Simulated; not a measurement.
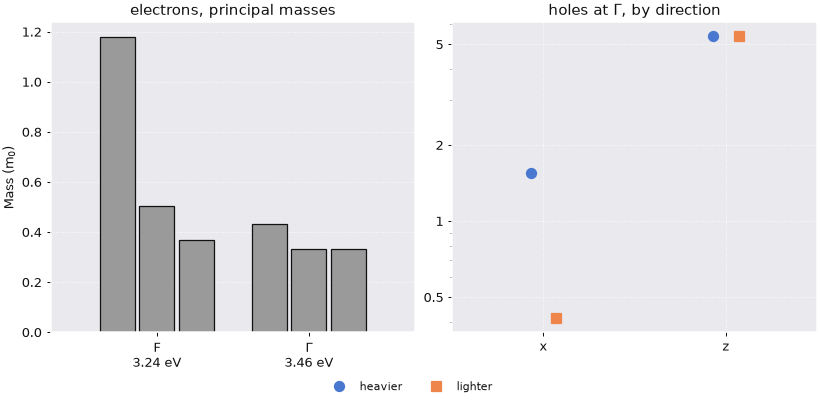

Effective masses at the band extrema of RbLuO2, space group R-3m, 4 atoms in the primitive cell, in a cell relaxed beforehand (a = 3.385 Å, c = 19.282 Å (hexagonal axes)), in units of the free-electron mass, from finite differences of the levels. Left, the three principal masses of each conduction valley, with its energy above the valence top; right, the masses of the bands that meet at the valence top.

Level of theory: PBEsol, all-electron LAPW, no spin polarisation, no spin-orbit coupling, 8×8×8 k mesh, fixed occupations.

Q: What are the masses of the lowest valley?

A: It lies at F, 3.24 eV above the valence top, with principal masses 1.18, 0.503 and 0.367. Its 3 equivalent valleys give a density-of-states mass N^(2/3) (m1 m2 m3)^(1/3) = 1.25.

Q: How do the hole masses depend on direction?

A: Along x (in the plane) 1.56 and 0.413; along z (along c) 5.38 and 5.38.

Not shown: a further valence band at Γ, 0.080 eV under the top. Spin-orbit coupling would mix bands so close.

```csv
valley,energy (eV),valleys,m1,m2,m3
F,3.24,3,1.18,0.503,0.367
Γ,3.46,1,0.432,0.334,0.334
```

Spin-orbit coupling is left out, which matters for Lu. LDA, GGA and most meta-GGA functionals understate gaps. Semilocal functionals put the filled 4f levels of Lu too high. Without spin-orbit coupling the bands that meet at the top aren't the heavy and light holes of experiment. An understated gap makes light masses too light.

Run time: the run behind this (4 atoms in its input) took 78 s of wall time on one thread of Arm Neoverse V2, with a peak memory of 0.8 GiB. Command: `dft run input.yaml --threads 1 --pin off --max-ram 3072MiB --backend cpu --events-out ev --progress --plain --runs-dir out`. The host was shared, and the program was a development build.
